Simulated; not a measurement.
## Single-point calculation of Al₂₄HBr (part 1 of 2)

Al₂₄HBr (slab, 52 atoms in the cell), computed with DFT PBE, scalar-relativistic, plane waves, PAW, no spin polarisation.

The structure derives from an entry of the Crystallography Open Database. It belongs to a series of runs on one base structure; here: the whole at its places in the relaxed adsorbed structure.

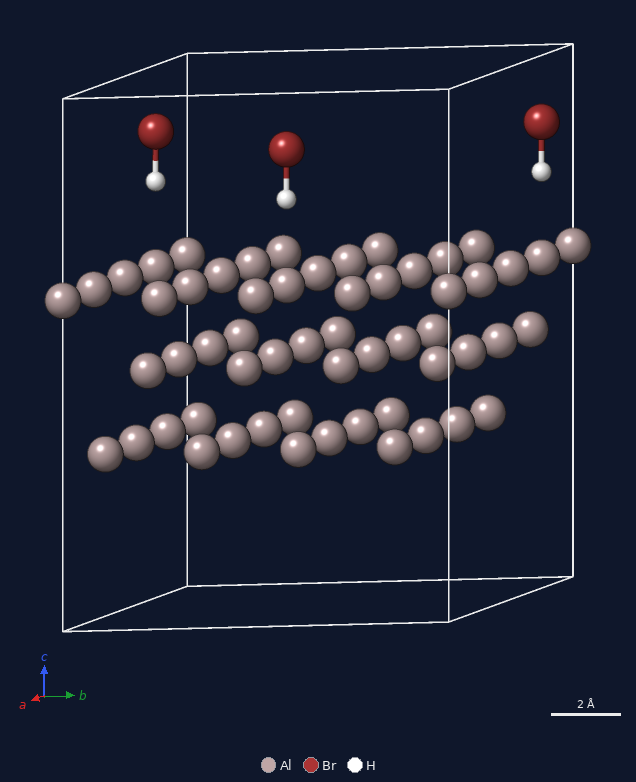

*The input geometry (ball-and-stick view of the cell of the calculation, with the vacuum cut short, seen slightly off an axis). An atom can appear more than once, as a periodic image.*

**Input**
```yaml
crystal:
  lattice:
    - [11.4286055361, 0.0, 0.0]
    - [-5.714302768, 9.8974627241, 0.0]
    - [0.0, 0.0, 24.1947086725]
  atoms:
    - { symbol: Al, position: [0.1666666667, 0.0833333333, 0.3306508091] }
    - { symbol: Al, position: [0.1666666667, 0.3333333333, 0.3306508091] }
    - { symbol: Al, position: [0.1666666667, 0.5833333333, 0.3306508091] }
    - { symbol: Al, position: [0.1666666667, 0.8333333333, 0.3306508091] }
    - { symbol: Al, position: [0.4166666667, 0.0833333333, 0.3306508091] }
    - { symbol: Al, position: [0.4166666667, 0.3333333333, 0.3306508091] }
    - { symbol: Al, position: [0.4166666667, 0.5833333333, 0.3306508091] }
    - { symbol: Al, position: [0.4166666667, 0.8333333333, 0.3306508091] }
    - { symbol: Al, position: [0.6666666667, 0.0833333333, 0.3306508091] }
    - { symbol: Al, position: [0.6666666667, 0.3333333333, 0.3306508091] }
    - { symbol: Al, position: [0.6666666667, 0.5833333333, 0.3306508091] }
    - { symbol: Al, position: [0.6666666667, 0.8333333333, 0.3306508091] }
    - { symbol: Al, position: [0.9166666667, 0.0833333333, 0.3306508091] }
    - { symbol: Al, position: [0.9166666667, 0.3333333333, 0.3306508091] }
    - { symbol: Al, position: [0.9166666667, 0.5833333333, 0.3306508091] }
    - { symbol: Al, position: [0.9166666667, 0.8333333333, 0.3306508091] }
    - { symbol: Al, position: [0.3335573773, 0.1669179563, 0.4260929784] }
    - { symbol: Al, position: [0.3333372526, 0.4166627474, 0.4260123456] }
    - { symbol: Al, position: [0.3332238817, 0.6667852084, 0.4260289361] }
    - { symbol: Al, position: [0.3334526329, 0.9165473671, 0.426113529] }
    - { symbol: Al, position: [0.5833192158, 0.1666807842, 0.426163627] }
    - { symbol: Al, position: [0.5830820437, 0.4164426227, 0.4260929784] }
    - { symbol: Al, position: [0.5832997127, 0.6667002873, 0.4260174059] }
    - { symbol: Al, position: [0.5832147916, 0.9167761183, 0.4260289361] }
    - { symbol: Al, position: [0.8332238817, 0.1667852084, 0.4260289361] }
    - { symbol: Al, position: [0.8334526329, 0.4165473671, 0.426113529] }
    - { symbol: Al, position: [0.8335573773, 0.6669179563, 0.4260929784] }
    - { symbol: Al, position: [0.8333372526, 0.9166627474, 0.4260123456] }
    - { symbol: Al, position: [0.0832997127, 0.1667002873, 0.4260174059] }
    - { symbol: Al, position: [0.0832147916, 0.4167761183, 0.4260289361] }
    - { symbol: Al, position: [0.0833192158, 0.6666807842, 0.426163627] }
    - { symbol: Al, position: [0.0830820437, 0.9164426227, 0.4260929784] }
    - { symbol: Al, position: [0.4999272399, 0.2500727601, 0.5218685235] }
    - { symbol: Al, position: [0.4996438105, 0.500098439, 0.5215753303] }
    - { symbol: Al, position: [0.5000355167, 0.7499644833, 0.521433618] }
    - { symbol: Al, position: [0.5003318, -9.10402e-05, 0.5217248399] }
    - { symbol: Al, position: [0.7500910402, 0.2496682, 0.5217248399] }
    - { symbol: Al, position: [0.7499725089, 0.5000274911, 0.5208754712] }
    - { symbol: Al, position: [0.749901561, 0.7503561895, 0.5215753303] }
    - { symbol: Al, position: [0.7499952386, 4.7614e-06, 0.5213888125] }
    - { symbol: Al, position: [3.55167e-05, 0.2499644833, 0.521433618] }
    - { symbol: Al, position: [0.0003318, 0.4999089598, 0.5217248399] }
    - { symbol: Al, position: [-7.27601e-05, 0.7500727601, 0.5218685235] }
    - { symbol: Al, position: [-0.0003561895, 9.8439e-05, 0.5215753303] }
    - { symbol: Al, position: [0.249901561, 0.2503561895, 0.5215753303] }
    - { symbol: Al, position: [0.2499952386, 0.5000047614, 0.5213888125] }
    - { symbol: Al, position: [0.2500910402, 0.7496682, 0.5217248399] }
    - { symbol: Al, position: [0.2499725089, 2.74911e-05, 0.5208754712] }
    - { symbol: Br, position: [0.2506472748, -0.0006472748, 0.685018926] }
    - { symbol: H, position: [0.25074962, -0.00074962, 0.6247332939] }
    - { symbol: Br, position: [0.7506472748, 0.4993527252, 0.685018926] }
    - { symbol: H, position: [0.75074962, 0.49925038, 0.6247332939] }
basis:
  ecutwfc: 420
kpoints:
  mp_grid: { grid: [2, 2, 1] }
hamiltonian:
  xc: pbe
scf:
  occupations: { method: gaussian, width: 0.1 }
output:
  forces: true
  eigenvalues: true
  write_density: true
  volumetric_format: npy
efield:
  axis: 3
  dipole_correction: true
  ramp_width: 0.04
```

Command:
```bash
dft run input.yaml --threads 4 --pin off --max-ram 10240MiB --backend cpu --events-out ev --progress --plain --runs-dir out
```

**Output**
```
Engine: dft, x86_64-unknown-linux-gnu
Pseudopotentials: kind: paw
Pseudopotential: Al, paw, valence charge 3, recommended cutoff 420 eV (normal), Al.paw
Pseudopotential: Br, paw, valence charge 7, recommended cutoff 420 eV (normal), Br.paw
Pseudopotential: H, paw, valence charge 1, recommended cutoff 420 eV (normal), H.paw
Functional definition: PBE
  parameter kappa = 0.804
  parameter beta = 0.06672455060314922
  exchange = pbe_x(kappa = kappa, mu = beta*pi^2/3)
  correlation = pbe_c(beta = beta)
Crystal: 52 atoms, lattice volume = 2736.765 Å³
Basis set: ecut = 420 eV, 53451 PW (Γ), exchange–correlation on 160×160×324 points (8 copies of the dense FFT grid, shifted against one another)
Bands: 132, of which v1, the nominal top of the filled ones, is band 80 counted from 1 (79 counted from 0)
Symmetry: 4 space group operations
Space group: Pm (ITA 6), of the structure as read, at distance tolerance 1.4e-4 Å
k-points: 3 of 4
Non-local potential: Al, projectors of the file, l = 0: 2, l = 1: 2, l = 2: 1
Non-local potential: Br, projectors of the file, l = 0: 2, l = 1: 2, l = 2: 2
Non-local potential: H, projectors of the file, l = 0: 2, l = 1: 1
PAW form: soft (Blöchl's): semilocal exchange-correlation on the pseudo side does not see the compensation charge
PAW one-centre angular grid: Al, 110 points (default); XC on 64 Gauss nodes
PAW one-centre angular grid: Br, 110 points (default); XC on 64 Gauss nodes
PAW one-centre angular grid: H, 110 points (default); XC on 64 Gauss nodes
Initial density: superposition of atomic densities (neutral atoms: chi_scale 0, normalization atom), corrected by the library's trained network
Initial wavefunctions: pseudopotential atomic-orbital guess
Functional: x = pbe(κ = 0.804, μ = 0.2195149727645171), c = pbe(β = 0.06672455060314922)
SCF iter   1: F=—  HF=-31388.771819 eV  |F-HF|=—  |Δ(HF+E_count)|=         —  Δρ=2.07e-3  dr2=1.11e0  ethr=1.77e-3  p=-0.278 e·Å  D=-1.83e-2 V/Å  ΔV_dip=0.44 eV  dr2_dipole=4.52e-2  V_vac-E_F(+/−)=4.40/3.96 eV  ⟨swp⟩=11.0  Hψ=2752  notcnv=0  defer=4
efield: sawtooth ramp at fractional position 0.9878 (placed from the atoms, in the widest stretch of the axis that holds none; the zero of the levels goes with the place), width 0.0400; the density the first Hamiltonian is built on has a dipole p = -0.278 e·Å; the dipole correction subtracts the counter field D = -1.83e-2 V/Å, which shifts the + side's vacuum level by +0.44 eV against the − side's; the planar-averaged density in the ramp window peaks in size at 1.3e-5 e/Å³
preconditioner: auto → LDOS  [insulator: Δε(μ)=0.244 eV  Ē_g=6.279 eV  σ=0.100 eV  W_gap=0.52  n_scr=234 (ndim 8)  ℏωp=8.9 eV  f_vac=0.556  D(μ)=15.14/eV (n_scr^D=36)  ε∞_Penn≈3.0  β→1.0]
SCF iter   2: F=—  HF=-31388.726697 eV  |F-HF|=—  |Δ(HF+E_count)|=   4.51e-2  Δρ=1.98e-3  dr2=6.92e-1  ethr=6.92e-4  p=-0.441 e·Å  D=-2.91e-2 V/Å  ΔV_dip=0.71 eV  dr2_dipole=7.86e-3  V_vac-E_F(+/−)=4.59/3.89 eV  ⟨swp⟩=3.7  Hψ=806  notcnv=0  defer=125
SCF iter   3: F=—  HF=-31388.622705 eV  |F-HF|=—  |Δ(HF+E_count)|=   1.04e-1  Δρ=3.49e-4  dr2=2.19e-2  ethr=4.32e-4  p=-0.401 e·Å  D=-2.65e-2 V/Å  ΔV_dip=0.64 eV  dr2_dipole=1.27e-3  V_vac-E_F(+/−)=4.56/3.92 eV  ⟨swp⟩=2.0  Hψ=469  notcnv=0  defer=125
SCF iter   4: F=—  HF=-31388.619762 eV  |F-HF|=—  |Δ(HF+E_count)|=   2.94e-3  Δρ=1.43e-4  dr2=4.42e-3  ethr=1.37e-5  p=-0.426 e·Å  D=-2.82e-2 V/Å  ΔV_dip=0.68 eV  dr2_dipole=5.22e-4  V_vac-E_F(+/−)=4.58/3.90 eV  ⟨swp⟩=3.0  Hψ=641  notcnv=0  defer=125
SCF iter   5: F=—  HF=-31388.619420 eV  |F-HF|=—  |Δ(HF+E_count)|=   3.42e-4  Δρ=5.85e-5  dr2=6.18e-4  ethr=2.76e-6  p=-0.425 e·Å  D=-2.81e-2 V/Å  ΔV_dip=0.68 eV  dr2_dipole=1.73e-5  V_vac-E_F(+/−)=4.57/3.89 eV  ⟨swp⟩=2.3  Hψ=475  notcnv=0  defer=125
SCF iter   6: F=—  HF=-31388.619348 eV  |F-HF|=—  |Δ(HF+E_count)|=   7.15e-5  Δρ=1.37e-5  dr2=2.89e-5  ethr=3.86e-7  p=-0.424 e·Å  D=-2.80e-2 V/Å  ΔV_dip=0.68 eV  dr2_dipole=2.72e-6  V_vac-E_F(+/−)=4.57/3.90 eV  ⟨swp⟩=2.0  Hψ=471  notcnv=0  defer=125
SCF iter   7: F=—  HF=-31388.619298 eV  |F-HF|=—  |Δ(HF+E_count)|=   4.96e-5  Δρ=4.94e-6  dr2=1.44e-6  ethr=1.81e-8  p=-0.424 e·Å  D=-2.80e-2 V/Å  ΔV_dip=0.68 eV  dr2_dipole=2.73e-8  V_vac-E_F(+/−)=4.57/3.89 eV  ⟨swp⟩=2.3  Hψ=654  notcnv=0  defer=70
SCF iter   8: F=—  HF=-31388.619300 eV  |F-HF|=—  |Δ(HF+E_count)|=   1.08e-6  Δρ=2.35e-6  dr2=7.90e-7  ethr=9.00e-10  p=-0.424 e·Å  D=-2.80e-2 V/Å  ΔV_dip=0.68 eV  dr2_dipole=2.09e-8  V_vac-E_F(+/−)=4.57/3.89 eV  ⟨swp⟩=4.0  Hψ=770  notcnv=0  defer=70
SCF iter   9: F=-31388.619300 eV  HF=-31388.619300 eV  |F-HF|=7.11e-8  |Δ(HF+E_count)|=   6.26e-8  Δρ=5.65e-7  dr2=3.60e-8  ethr=6.25e-11  p=-0.424 e·Å  D=-2.80e-2 V/Å  ΔV_dip=0.68 eV  dr2_dipole=5.23e-9  V_vac-E_F(+/−)=4.57/3.89 eV  ⟨swp⟩=33.7  Hψ=3694  notcnv=0
SCF 1 converged in 9 iterations: F = -31388.619300 eV  dr2 = 3.60e-8
  greatest PAW one-centre occupation: 0.916 electrons in one spin orbital (limit 2), on the Br atom at site 50 (counted from 0), in its partial waves of l = 0
```

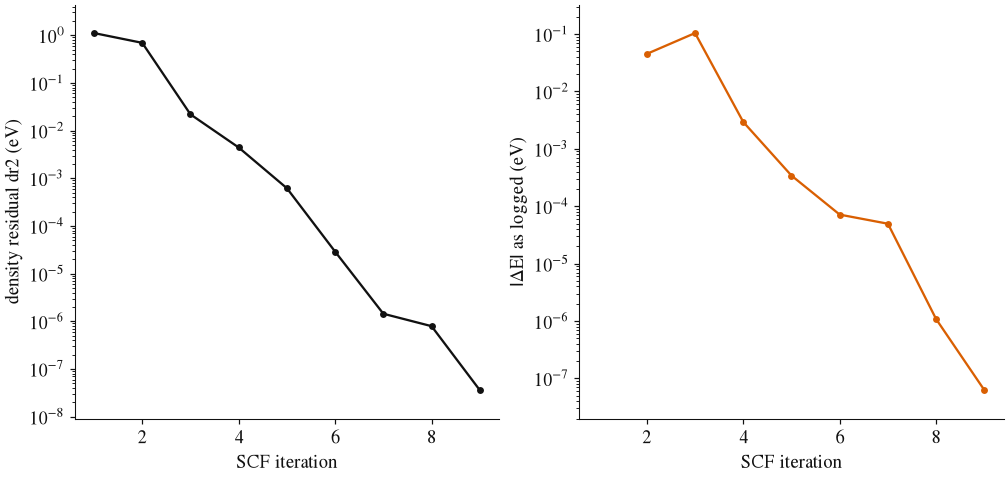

*Convergence of the self-consistent field: density residual dr2 and size of the energy change against the SCF iteration.*

The residual falls at every step.

```
SCF converged after 9 iterations
Free energy (F): -31388.619300 eV
Harris-Foulkes:  -31388.619300 eV  (|F-HF|=7.11e-8)
Internal energy: -31388.542315 eV  (E = F + TS)
E sigma→0 (E₀):  -31388.580807 eV
Entropy (-TS):   -0.076985 eV (-1.480 meV/atom)
Fermi energy:    -0.471355 eV
Dipole field:    D = -0.028048 V/Å  (p = -0.424207 e·Å, saw-weighted, corrected)
Work function:   Φ+ = 4.5724 eV   Φ− = 3.8937 eV
Levels:          The Fermi level and band energies are counted from a zero that moves with the ramp; work functions are not
--- Per-component energies (eV) ---
  E_band       = -785.569227
  E_kinetic    = 1328.603620
  E_local      = -34418.528653  (includes V_loc(G=0)·N_el)
  E_nonlocal   = 648.548982
  E_hartree    = 16717.780027
  E_xc         = -2420.089149
  E_vxc        = -1573.971740  (∫ρ·V_xc dr)
  E_paw        = -26925.495012  (= ΣΔE_a)
  E_vpaw       = -199.644833  (= ΣTr[D̂ρ^β])
  E_aug_tail   = -0.002263  (compensation charges beyond the density's cutoff)
  E_efield     = 0.005949  (sawtooth field / dipole correction)
  E_vefield    = -6.135180  (∫n·V_field dr)
  E_ewald      = 13680.634184
  E_smearing   = -0.076985  (= −TS)
  E_closure    = 0.000000  (closes the sum)
  Σ components = -31388.619300   (vs F -31388.619300, Δ=0.00e0)
```

The PBE single point behind this (52 atoms in its input) needed 57 s (wall time) on 4 threads of Intel Xeon at 2.5 GHz (Skylake/Cascade Lake), with a peak memory of 6.1 GiB. The host was shared, and the program was a development build.
